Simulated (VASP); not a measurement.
# The band structure of Bi₂Te₂Se, by element

Bi₂Te₂Se, trigonal, space group R3̄m (No. 166), with a = 4.289 Å and c = 29.703 Å. A TB-mBJ calculation by VASP (6 × 6 × 6 k-points). The size of the dots shows how much of each state lies on each element, as shares of the weight projected on atoms.

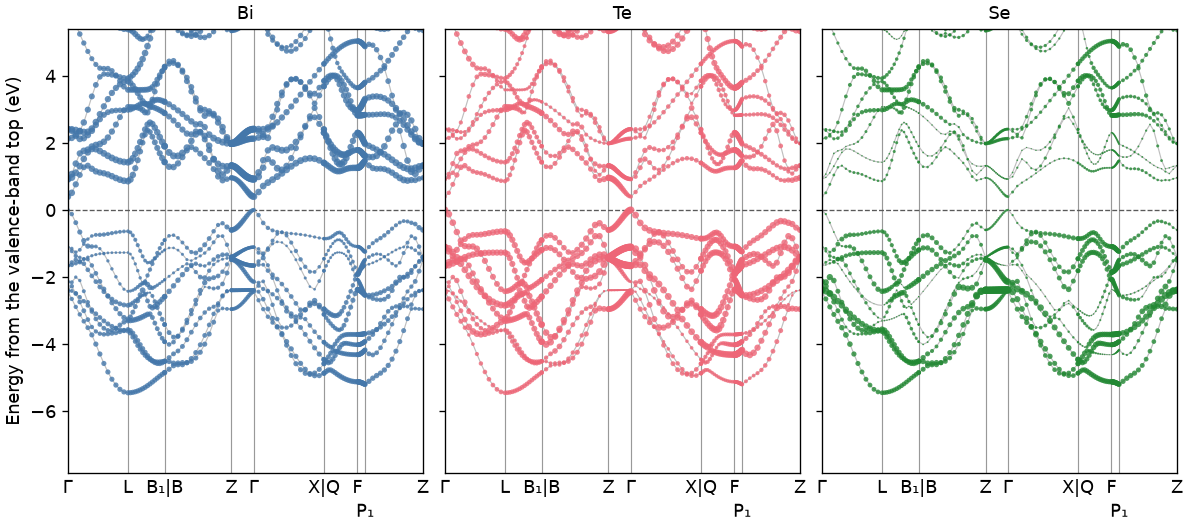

At the valence-band top, at Γ, 69 % of the weight lies on Te, 24 % on Bi and 7 % on Se. At the conduction-band bottom, at Γ, 65 % of the weight lies on Bi, 23 % on Te and 12 % on Se. Both band edges lie at Γ on this path. The gap is 0.40 eV and direct on this path, to within 0.01 eV. The run leaves out spin–orbit coupling, which for Bi and Te splits and shifts bands noticeably.

Run time: 97 s on 4 MPI ranks of Intel Xeon 6975P-C (Granite Rapids), shared host (VASP, SCF and bands, TB-mBJ, Bi2Te2Se, 5 atoms, k-mesh 6×6×6, cutoff 400 eV).
